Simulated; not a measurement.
**Charge state −1 of Pt_Al in AlN (F-43m)**

Wanted: the geometry of Pt_Al at charge −1 in AlN (F-43m), and the states that it brings. We take a cell of 54 host atoms with 1 Al taken out and 1 Pt put in.

Method: plane-wave PAW DFT, r2SCAN; relaxation and single points of a defect supercell at fixed charge in a uniform background.

### Step 1. Set-up

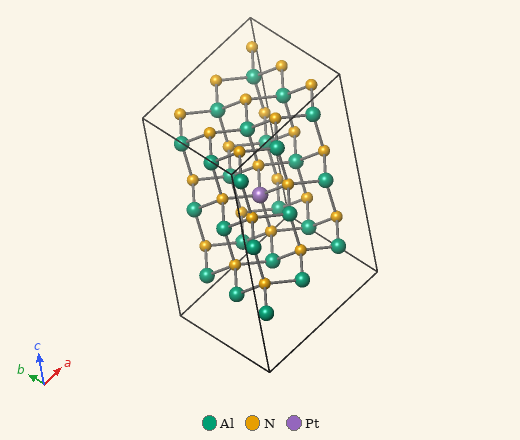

The cell as given, slightly off an axis (aluminium teal, nitrogen orange, platinum purple).

The cell holds 54 atoms: 26 Al, 27 N and 1 Pt. Cell: a = 9.269 Å, b = 9.269 Å, c = 9.269 Å, α = 60.0°, β = 60.0°, γ = 60.0°. It derives from AlN (space group F-43m). Nearest the centre at fractional (0.333, 0.667, 0.667): Pt35 at 0.00 Å, N34 at 1.89 Å, N30 at 1.89 Å, N18 at 1.89 Å, N36 at 1.89 Å, Al23 at 3.09 Å, Al31 at 3.09 Å, Al5 at 3.09 Å. The cell carries charge −1.

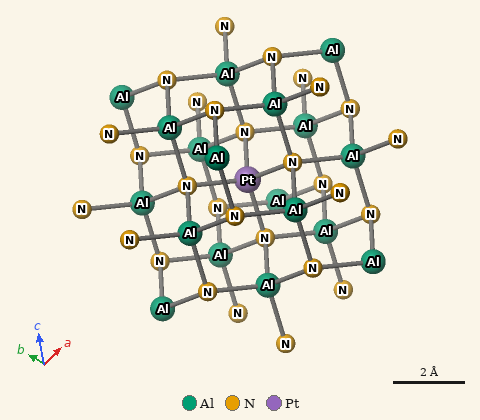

The atoms within 5 Å of the centre.

Coordinates:

```xyz
54
Lattice="0.0000 6.5542 6.5542 6.5542 0.0000 6.5542 6.5542 6.5542 0.0000" Properties=species:S:1:pos:R:3 pbc="T T T"
Al    0.0000    0.0000    0.0000
N     1.0924    1.0924    1.0924
Al    2.1847    2.1847    0.0000
N     3.2771    3.2771    1.0924
Al    4.3695    4.3695    0.0000
N     5.4618    5.4618    1.0924
Al    2.1847    0.0000    2.1847
N     3.2771    1.0924    3.2771
Al    4.3695    2.1847    2.1847
N     5.4618    3.2771    3.2771
Al    6.5542    4.3695    2.1847
N     7.6466    5.4618    3.2771
Al    4.3695    0.0000    4.3695
N     5.4618    1.0924    5.4618
Al    6.5542    2.1847    4.3695
N     7.6466    3.2771    5.4618
Al    8.7389    4.3695    4.3695
N     9.8313    5.4618    5.4618
Al    0.0000    2.1847    2.1847
N     1.0924    3.2771    3.2771
Al    2.1847    4.3695    2.1847
N     3.2771    5.4618    3.2771
Al    4.3695    6.5542    2.1847
N     5.4618    7.6466    3.2771
Al    2.1847    2.1847    4.3695
N     3.2771    3.2771    5.4618
Al    4.3695    4.3695    4.3695
N     5.4618    5.4618    5.4618
Al    6.5542    6.5542    4.3695
N     7.6466    7.6466    5.4618
Al    4.3695    2.1847    6.5542
N     5.4618    3.2771    7.6466
Al    6.5542    4.3695    6.5542
N     7.6466    5.4618    7.6466
Pt    8.7389    6.5542    6.5542
N     9.8313    7.6466    7.6466
Al    0.0000    4.3695    4.3695
N     1.0924    5.4618    5.4618
Al    2.1847    6.5542    4.3695
N     3.2771    7.6466    5.4618
Al    4.3695    8.7389    4.3695
N     5.4618    9.8313    5.4618
Al    2.1847    4.3695    6.5542
N     3.2771    5.4618    7.6466
Al    4.3695    6.5542    6.5542
N     5.4618    7.6466    7.6466
Al    6.5542    8.7389    6.5542
N     7.6466    9.8313    7.6466
Al    4.3695    4.3695    8.7389
N     5.4618    5.4618    9.8313
Al    6.5542    6.5542    8.7389
N     7.6466    7.6466    9.8313
Al    8.7389    8.7389    8.7389
N     9.8313    9.8313    9.8313
```

The host's dielectric constants go in as inputs: 4.64 for the electrons alone, 8.51 with the ions, computed on the host (DFPT, PBEsol, on the r2SCAN cell), and a cell off the functional's own equilibrium shifts the ionic part.

The cell's shortest repeat is 9.3 Å.

The total moment is held at 2 μB.

### Step 2. Relaxation, r2SCAN

Each atom starts 0.05 Å or so off its site in a random direction: a symmetric start keeps its symmetry, and would miss off-centre moves and Jahn–Teller distortions. Forces are taken at one point at (¼, ¼, ¼). The cell holds 1 electron more than the neutral one, with a uniform background that keeps it neutral on the whole. The moment is locked at 2 μB to get this spin state; other moments, where tried, are runs of their own.

qm1_M2.relax/input.yaml reads:

```yaml
crystal:
  lattice:
    - [0.0, 2.18472995, 2.18472995]
    - [2.18472995, 0.0, 2.18472995]
    - [2.18472995, 2.18472995, 0.0]
  atoms:
    - { symbol: Al, position: [0.0, 0.0, 0.0] }
    - { symbol: "N", position: [0.25, 0.25, 0.25] }
  supercell: [3, 3, 3]
  defects: [{ substitution: { at: 34, symbol: Pt } }]
total_charge: -1
basis:
  ecutwfc: 500
  xc_grid: 2
hamiltonian:
  xc: r2scan
  pseudopotentials: { kind: paw, paw: { folder: soft_1 } }
kpoints:
  mp_grid: { grid: [1, 1, 1], shift: [0.25, 0.25, 0.25] }
magnetization:
  spin_polarized: true
  initial_magnetization: 2
  spin_locking: { lock_magnetization: hard }
scf:
  occupations: { method: fixed }
  max_iter: 60
output:
  forces: true
  charged_corrections: { epsilon: 4.64, static_epsilon: 8.51 }
relax:
  f_tol: 0.02
  max_steps: 80
  random_displacement: { amplitude: 0.05, seed: 2745 }
checkpoint:
  write: "../qm1_M2.relax.run"
  compress: false
  write_wavefunctions: true
  write_every: 100000
```

Command:

```sh
dft run input.yaml --threads 4 --pin off --max-ram 7536MiB --backend cpu --events-out ev --progress --plain --runs-dir out
```

Numbers of over 12 decimals in the logs are rounded to 6 here.

The program printed:

```text
[... repeated set-up lines and file paths are left out, and long positions are rounded to six places ...]
Warning: This run holds its total moment fixed (magnetization.spin_locking.lock_magnetization: hard) and mixes its density by anderson or broyden (scf.mixing.algorithm, typed or taken by auto). [...]
Engine: dft, aarch64-unknown-linux-gnu
Pseudopotentials: kind: paw
Pseudopotential: Al, paw, valence charge 3, recommended cutoff 500 eV (meta_gga), soft_1/Al.paw
Pseudopotential: N, paw, valence charge 5, recommended cutoff 500 eV (meta_gga), soft_1/N.paw
Pseudopotential: Pt, paw, valence charge 18, recommended cutoff 500 eV (meta_gga), soft_1/Pt.paw
Functional definition: r2SCAN
  parameter k0 = 0.174
  parameter k1 = 0.065
  parameter a1 = 4.9479
  exchange = r2scan_x(k0 = k0, k1 = k1, a1 = a1)
  correlation = r2scan_c
Crystal: 54 atoms, lattice volume = 563.102 Å³
Basis set: ecut = 500 eV, 14331 PW (Γ), exchange–correlation on 144×144×144 points (8 copies of the dense FFT grid, shifted against one another)
Bands: 171, of which v1, the nominal top of the filled ones, is band 116 counted from 1 (115 counted from 0)
Symmetry: 1 space group operations
k-points: 1
Non-local potential: Al, projectors of the file, l = 0: 2, l = 1: 2, l = 2: 1
Non-local potential: N, projectors of the file, l = 0: 2, l = 1: 2, l = 2: 1
Non-local potential: Pt, projectors of the file, l = 0: 3, l = 1: 2, l = 2: 2, l = 3: 1
PAW form: soft (Blöchl's): semilocal exchange-correlation on the pseudo side does not see the compensation charge
PAW frozen core: Al, regenerated for the run's functional (the file was generated under x = pbe(κ = 0.804, μ = 0.219515), c = pbe(β = 0.066725))
PAW frozen core: N, regenerated for the run's functional (the file was generated under x = pbe(κ = 0.804, μ = 0.219515), c = pbe(β = 0.066725))
PAW frozen core: Pt, regenerated for the run's functional (the file was generated under x = pbe(κ = 0.804, μ = 0.219515), c = pbe(β = 0.066725))
PAW one-centre angular grid: Al, 302 points (default); XC on 160 Gauss nodes
PAW one-centre angular grid: N, 302 points (default); XC on 160 Gauss nodes
PAW one-centre angular grid: Pt, 590 points (default); XC on 160 Gauss nodes
Initial density: superposition of atomic densities (chi_scale 0.1, normalization cell, long waves kept (reshape's long-wave potential 0.02 eV rms))
Starting moments: Σ|m| = 2 μB on 54 of 54 sites
Initial wavefunctions: pseudopotential atomic-orbital guess
Functional: x = r2scan, c = r2scan; τ floored in thin density (d = 2e-4 eV/Å³)
SCF iter   1: F=—  HF=-37067.611721 eV  |F-HF|=—  |Δ(HF+E_count)|=         —  Δρ=7.01e-2 (↑6.50e-2 ↓7.01e-2)  dr2=1.30e2  dr2_τ=3.81e0  dr2_m=3.09e-1  M=2.000 μB ∫|m|=2.002 μB  β_m=1.20  ethr=3.10e-3  ⟨swp⟩=5.0  Hψ=1102  notcnv=0  defer=100
preconditioner: auto → Resta (q_TF=auto, 2.353 Å⁻¹)  ε∞=3.4  [insulator: Δε(μ)=0.046 eV  Ē_g=14.992 eV  n_scr=136 (ndim 8)  ℏωp=23.4 eV  f_vac=0.000  ε∞_Penn≈3.4]
spin=Collinear: Resta preconditioning applied to the charge; magnetization (m = ρ↑ − ρ↓) channel mixes plain (no charge-response kernel on spin).
SCF iter   2: F=—  HF=-37044.681188 eV  |F-HF|=—  |Δ(HF+E_count)|=    2.29e1  Δρ=3.51e-2 (↑3.51e-2 ↓3.44e-2)  dr2=3.28e1  dr2_τ=4.60e-1  dr2_m=2.75e-2  M=2.000 μB ∫|m|=2.098 μB  β_m=1.20  ethr=3.10e-3  ⟨swp⟩=3.0  Hψ=604  notcnv=0  defer=104  κ⁻¹=1.0e0(r=1)
SCF iter   3: F=—  HF=-37040.975335 eV  |F-HF|=—  |Δ(HF+E_count)|=    3.71e0  Δρ=1.91e-2 (↑1.90e-2 ↓1.91e-2)  dr2=6.46e0  dr2_τ=8.39e-2  dr2_m=9.13e-3  M=2.000 μB ∫|m|=2.167 μB  β_m=1.20  ethr=3.10e-3  ⟨swp⟩=2.5  Hψ=572  notcnv=0  defer=103  κ⁻¹=1.3e-1(r=2)
SCF iter   4: F=—  HF=-37041.595476 eV  |F-HF|=—  |Δ(HF+E_count)|=   6.20e-1  Δρ=1.24e-2 (↑1.24e-2 ↓1.24e-2)  dr2=1.74e0  dr2_τ=2.52e-2  dr2_m=1.31e-3  M=2.000 μB ∫|m|=2.196 μB  β_m=1.20  ethr=2.78e-3  ⟨swp⟩=3.0  Hψ=563  notcnv=0  defer=105  κ⁻¹=7.1e-3(r=3)
SCF iter   5: F=—  HF=-37041.790406 eV  |F-HF|=—  |Δ(HF+E_count)|=   1.95e-1  Δρ=3.93e-3 (↑3.90e-3 ↓3.93e-3)  dr2=1.75e-1  dr2_τ=3.50e-3  dr2_m=4.90e-4  M=2.000 μB ∫|m|=2.200 μB  β_m=1.20  ethr=7.50e-4  ⟨swp⟩=2.0  Hψ=249  notcnv=0  defer=106  κ⁻¹=1.9e-3(r=4)
SCF iter   6: F=—  HF=-37041.823037 eV  |F-HF|=—  |Δ(HF+E_count)|=   3.26e-2  Δρ=1.20e-3 (↑1.20e-3 ↓1.03e-3)  dr2=1.44e-2  dr2_τ=2.74e-4  dr2_m=2.36e-4  M=2.000 μB ∫|m|=2.190 μB  β_m=1.20  ethr=7.54e-5  ⟨swp⟩=3.0  Hψ=445  notcnv=0  defer=106  κ⁻¹=1.1e-4(r=5)
SCF iter   7: F=—  HF=-37041.827894 eV  |F-HF|=—  |Δ(HF+E_count)|=   4.86e-3  Δρ=5.67e-4 (↑5.67e-4 ↓5.53e-4)  dr2=3.42e-3  dr2_τ=7.51e-5  dr2_m=9.93e-5  M=2.000 μB ∫|m|=2.187 μB  β_m=1.20  ethr=6.22e-6  ⟨swp⟩=2.5  Hψ=476  notcnv=0  defer=106  κ⁻¹=3.1e-5(r=6)
SCF iter   8: F=—  HF=-37041.828976 eV  |F-HF|=—  |Δ(HF+E_count)|=   1.08e-3  Δρ=3.38e-4 (↑2.86e-4 ↓3.38e-4)  dr2=1.13e-3  dr2_τ=1.66e-5  dr2_m=1.87e-5  M=2.000 μB ∫|m|=2.188 μB  β_m=1.20  ethr=1.48e-6  ⟨swp⟩=2.0  Hψ=578  notcnv=0  defer=106  κ⁻¹=6.4e-6(r=7)
SCF iter   9: F=—  HF=-37041.829267 eV  |F-HF|=—  |Δ(HF+E_count)|=   2.91e-4  Δρ=1.79e-4 (↑1.79e-4 ↓1.70e-4)  dr2=3.58e-4  dr2_τ=4.09e-6  dr2_m=1.77e-6  M=2.000 μB ∫|m|=2.190 μB  β_m=1.20  ethr=4.89e-7  ⟨swp⟩=2.0  Hψ=478  notcnv=0  defer=106  κ⁻¹=1.5e-6(r=8)
SCF iter  10: F=—  HF=-37041.829385 eV  |F-HF|=—  |Δ(HF+E_count)|=   1.17e-4  Δρ=6.37e-5 (↑6.37e-5 ↓4.13e-5)  dr2=3.26e-5  dr2_τ=1.07e-6  dr2_m=5.43e-6  M=2.000 μB ∫|m|=2.190 μB  β_m=1.20  ethr=1.54e-7  ⟨swp⟩=2.0  Hψ=476  notcnv=0  defer=106  κ⁻¹=2.8e-6(r=8)
SCF iter  11: F=—  HF=-37041.829419 eV  |F-HF|=—  |Δ(HF+E_count)|=   3.40e-5  Δρ=4.75e-5 (↑2.49e-5 ↓4.75e-5)  dr2=1.19e-5  dr2_τ=4.14e-7  dr2_m=2.73e-6  M=2.000 μB ∫|m|=2.189 μB  β_m=1.20  ethr=4.31e-9  ⟨swp⟩=4.0  Hψ=982  notcnv=0  κ⁻¹=1.7e-6(r=8)
SCF iter  12: F=—  HF=-37041.829425 eV  |F-HF|=—  |Δ(HF+E_count)|=   6.51e-6  Δρ=3.04e-5 (↑1.71e-5 ↓3.04e-5)  dr2=6.01e-6  dr2_τ=1.57e-7  dr2_m=7.64e-7  M=2.000 μB ∫|m|=2.189 μB  β_m=1.20  ethr=4.31e-9  ⟨swp⟩=4.0  Hψ=900  notcnv=0  κ⁻¹=1.7e-6(r=8)
SCF iter  13: F=-37041.829427 eV  HF=-37041.829427 eV  |F-HF|=2.47e-7  |Δ(HF+E_count)|=   2.11e-6  Δρ=1.03e-5 (↑1.03e-5 ↓9.91e-6)  dr2=1.25e-6  dr2_τ=2.59e-8  dr2_m=1.11e-8  M=2.000 μB ∫|m|=2.189 μB  ethr=2.59e-9  ⟨swp⟩=4.0  Hψ=901  notcnv=0
SCF 1 converged in 13 iterations: F = -37041.829427 eV  dr2 = 1.25e-6
  greatest PAW one-centre occupation: 1.000 electrons in one spin orbital (limit 2), on the Pt atom at site 34 (counted from 0), in its partial waves of l = 0
[...]
SCF iter   1: F=—  HF=-37046.661805 eV  |F-HF|=—  |Δ(HF+E_count)|=         —  Δρ=3.07e-4 (↑1.58e-4 ↓3.07e-4)  dr2=3.81e-4  dr2_τ=1.75e-3  dr2_m=1.19e-4  M=2.000 μB ∫|m|=2.235 μB  β_m=1.20  ethr=2.08e-6  ⟨swp⟩=5.0  Hψ=683  notcnv=0  defer=106
SCF iter   2: F=—  HF=-37046.664337 eV  |F-HF|=—  |Δ(HF+E_count)|=   2.53e-3  Δρ=1.43e-4 (↑1.38e-4 ↓1.43e-4)  dr2=1.74e-4  dr2_τ=3.10e-6  dr2_m=3.54e-6  M=2.000 μB ∫|m|=2.235 μB  β_m=1.20  ethr=1.64e-7  ⟨swp⟩=2.0  Hψ=592  notcnv=0  defer=101  κ⁻¹=1.0e0(r=1)
SCF iter   3: F=—  HF=-37046.664361 eV  |F-HF|=—  |Δ(HF+E_count)|=   2.36e-5  Δρ=1.01e-4 (↑9.52e-5 ↓1.01e-4)  dr2=8.19e-5  dr2_τ=1.58e-6  dr2_m=5.18e-7  M=2.000 μB ∫|m|=2.235 μB  β_m=1.20  ethr=7.50e-8  ⟨swp⟩=2.0  Hψ=404  notcnv=0  defer=100  κ⁻¹=1.2e-2(r=2)
SCF iter   4: F=—  HF=-37046.664104 eV  |F-HF|=—  |Δ(HF+E_count)|=   2.57e-4  Δρ=3.41e-5 (↑3.41e-5 ↓3.17e-5)  dr2=7.80e-6  dr2_τ=2.28e-7  dr2_m=1.68e-7  M=2.000 μB ∫|m|=2.235 μB  β_m=1.20  ethr=3.53e-8  ⟨swp⟩=2.0  Hψ=474  notcnv=0  defer=100  κ⁻¹=1.6e-3(r=3)
SCF iter   5: F=—  HF=-37046.664106 eV  |F-HF|=—  |Δ(HF+E_count)|=   2.47e-6  Δρ=1.75e-5 (↑1.75e-5 ↓1.50e-5)  dr2=2.12e-6  dr2_τ=4.09e-8  dr2_m=3.81e-8  M=2.000 μB ∫|m|=2.235 μB  β_m=1.20  ethr=3.36e-9  ⟨swp⟩=2.0  Hψ=474  notcnv=0  defer=100  κ⁻¹=6.1e-4(r=4)
SCF iter   6: F=—  HF=-37046.664107 eV  |F-HF|=—  |Δ(HF+E_count)|=   8.31e-7  Δρ=5.84e-6 (↑5.84e-6 ↓5.09e-6)  dr2=2.91e-7  dr2_τ=7.33e-9  dr2_m=1.97e-8  M=2.000 μB ∫|m|=2.235 μB  β_m=1.20  ethr=9.13e-10  ⟨swp⟩=2.0  Hψ=474  notcnv=0  defer=100  κ⁻¹=1.2e-4(r=5)
SCF iter   7: F=-37046.664107 eV  HF=-37046.664107 eV  |F-HF|=1.74e-8  |Δ(HF+E_count)|=   1.61e-7  Δρ=2.60e-6 (↑2.60e-6 ↓2.58e-6)  dr2=9.17e-8  dr2_τ=1.08e-9  dr2_m=1.35e-9  M=2.000 μB ∫|m|=2.235 μB  ethr=4.31e-11  ⟨swp⟩=4.0  Hψ=864  notcnv=0
SCF 7 converged in 7 iterations: F = -37046.664107 eV  dr2 = 9.17e-8
relax step   7: F+E_penalty+E_count = -37046.66410741 eV  Δ(F+E_penalty+E_count) = -4.717e-4 eV  max|allowed force component| = 1.730e-2 eV/Å  Δτ_max = 0.0062 Å  (7 SCF iters, accepted)
NSCF: frozen V_eff on 1 k-points
the band table was solved once a step of the walk had ended and its energy, with any forces and stress, was formed, with the checks that follow a solve (1946 applications of the Hamiltonian). They found nothing against the state; [...]
iter 1 solved again at ethr=3.95e-11 eV; its pass at ethr=3.10e-3 eV (dr2=9.17e-8 eV) is discarded
SCF iter   1: F=—  HF=-37046.664107 eV  |F-HF|=—  |Δ(HF+E_count)|=         —  Δρ=2.60e-6 (↑2.60e-6 ↓2.58e-6)  dr2=9.17e-8  dr2_τ=1.08e-9  dr2_m=1.36e-9  M=2.000 μB ∫|m|=2.235 μB  β_m=1.20  ethr=3.95e-11  ⟨swp⟩=1.0  Hψ=952  notcnv=0
SCF iter   2: F=-37046.664107 eV  HF=-37046.664107 eV  |F-HF|=1.30e-8  |Δ(HF+E_count)|=   1.59e-8  Δρ=1.86e-6 (↑1.85e-6 ↓1.86e-6)  dr2=5.06e-8  dr2_τ=5.05e-10  dr2_m=2.87e-10  M=2.000 μB ∫|m|=2.235 μB  ethr=3.95e-11  ⟨swp⟩=3.0  Hψ=814  notcnv=0
SCF 8 converged in 2 iterations: F = -37046.664107 eV  dr2 = 5.06e-8
NSCF: frozen V_eff on 1 k-points
the band table was solved once a step of the walk had ended and its energy, with any forces and stress, was formed, with the checks that follow a solve (1313 applications of the Hamiltonian). They found nothing against the state; [...]
SCF converged after 2 iterations
Stability not checked: this state was not tested for a lower state beside it, because the mixer in use, unlike msr1, does not test its closes by its own steps (another_mixer; see scf.mixing.algorithm and scf.lower_state_search)
Magnetization: 2.0000 μB (117.0000 up, 115.0000 down)
Absolute magnetization: 2.2405 μB (∫|ρ↑−ρ↓|, with the PAW one-centre terms)
Spin contamination: 0.0163 ħ² per cell (⟨S²⟩ above its minimum at these occupations)
Per-site moments (μB) at R_I (Å): [(0.000195908, 0.778494), (-0.000127465, 0.780834), (4.4474181568242756e-5, 0.779233), [... 51 left out ...]
Free energy (F): -37046.664107 eV
Harris-Foulkes:  -37046.664107 eV  (|F-HF|=1.30e-8)
Internal energy: -37046.664107 eV  (E = F + TS)
E sigma→0 (E₀):  -37046.664107 eV
Fermi energy:    9.242053 (↑ 8.979035, ↓ 9.242053) eV
--- Per-component energies (eV) ---
  E_band       = 0.871068
  E_kinetic    = 4860.512286
  E_local      = -8900.259063  (includes V_loc(G=0)·N_el)
  E_nonlocal   = 1378.019263
  E_hartree    = 3466.509768
  E_xc         = -2794.163768
  E_vxc        = -3463.857007  (∫ρ·V_xc dr)
  E_paw        = -25372.689932  (= ΣΔE_a)
  E_vpaw       = -995.543533  (= ΣTr[D̂ρ^β])
  E_aug_tail   = 0.000527  (compensation charges beyond the density's cutoff)
  E_vtau       = 188.978722  (kinetic-family band-sum trace: ∫τ·v_τ [+ j·A + Jᵃ·Aᵃ] dr)
  E_ewald      = -9682.000511
  E_core_change = -2.592677  (= ΣΔE_core)
  E_smearing   = -0.000000  (= −TS)
  E_closure    = 0.000000  (closes the sum)
  E_deformation_potential = -17.530857  (in the stress; not in F)
  Σ components = -37046.664107   (vs F -37046.664107, Δ=0.00e0)
--- Forces (eV/Å), atoms counted from 1 ---
  atom   1  Al     0.00552932    -0.00333123     0.00202624
  atom   2  N     -0.00511996     0.00192365    -0.00015995
  [... 2 atoms left out ...]
  atom   5  Al     0.00828913    -0.00462749     0.00342000
  [... 7 atoms left out ...]
  atom  13  Al     0.00889042     0.00143455    -0.00098877
  [... 4 atoms left out ...]
  atom  18  N     -0.01773347     0.00008773    -0.00282899
  [... 4 atoms left out ...]
  atom  23  Al     0.00197624    -0.00295310     0.00154599
  [... 6 atoms left out ...]
  atom  30  N      0.00570568    -0.00482311    -0.00444474
  atom  31  Al     0.00359641     0.00147616    -0.00365423
  [... 2 atoms left out ...]
  atom  34  N      0.00872945    -0.00077800     0.00210747
  atom  35  Pt     0.00418441     0.00952486     0.00562277
  atom  36  N     -0.01363019    -0.00604200     0.00465227
  [... 16 atoms left out ...]
  atom  53  Al     0.00401288     0.00351523     0.00235414
  [... 1 atom left out ...]
  max |Σ_I F_I| component: 2.14e-2 eV/Å
--- Charged-cell corrections in eV (Makov–Payne, q = -1.000 e, ε = 8.510) ---
  F (periodic)     = -37046.664107  (uncorrected; the corrections below are reported, never added to it)
  E_corr1          = +0.295917  (monopole, q²α_M/2εL)
  F Makov-Payne    = -37046.368191  (F + E_corr1; no measured alignment; for a localised charge, not one spread in a band: unchecked)
  no potential alignment in this run, which stands beside a crystal: run the host's input off dft write-host-input, and read the two finished runs by dft place-levels (neither reads a slab, a wire or a sheet, whose cell leaves a vacuum)
--- Band table (eV) ---
  k-point 0 ↑: bands = ["-91.3902", "-45.0485", "-45.0440", "-44.9916", [... 163 left out ...] "18.5273", "18.6665", "19.1252", "19.2659"]
  k-point 0 ↓: bands = ["-90.8226", "-44.3505", "-44.3252", "-44.3235", [... 163 left out ...] "18.5967", "18.7136", "19.1472", "19.2825"]
--- Relaxed structure (7 steps of the walk, 7 accepted, 0 SCFs on fresh bases) ---
  F+E_penalty+E_count = -37046.66410741 eV   max|allowed force component| = 1.730e-2 eV/Å
  atoms:
    - { symbol: Al, position: [-0.000989, -0.000867, 0.000682] }
    - { symbol: N, position: [0.082329, 0.082911, 0.084397] }
    [... 2 atoms left out ...]
    - { symbol: Al, position: [-0.000124, -0.001376, 0.666985] }
    [... 7 atoms left out ...]
    - { symbol: Al, position: [-0.000135, 0.665491, 8.849133439059464e-5] }
    [... 4 atoms left out ...]
    - { symbol: N, position: [0.056252, 0.755994, 0.757428] }
    [... 4 atoms left out ...]
    - { symbol: Al, position: [0.332010, 0.002911, 0.667588] }
    [... 6 atoms left out ...]
    - { symbol: N, position: [0.421910, 0.390375, 0.757233] }
    - { symbol: Al, position: [0.331966, 0.665999, 0.004512] }
    [... 2 atoms left out ...]
    - { symbol: N, position: [0.421821, 0.755692, 0.391809] }
    - { symbol: Pt, position: [0.341086, 0.675201, 0.676511] }
    - { symbol: N, position: [0.431342, 0.765588, 0.767296] }
    [... 16 atoms left out ...]
    - { symbol: Al, position: [0.668747, 0.666111, 0.667635] }
    [... 1 atom left out ...]
```

Elapsed: 2.5 min, on 4 threads of Arm Neoverse V1, shared host; peak memory 1.9 GiB.

(Part 1 of 2 ends here.)

[Logs are printed without paths, hosts, clocks, repeated set-up lines and the standing remarks that a program may print on its own settings, such as how far it seeks lower states.]

[Hosts, paths, dates, database ids (printed as entryN), source tags and the programs' standing remarks are cut or masked in the printed files.]

[A defect's name tells the site on which it was built; relaxed atoms can leave that site.]

[For some hosts the program warned that the k-mesh of the response run may be too coarse for force constants and the static dielectric constant; such warnings are not shown here.]
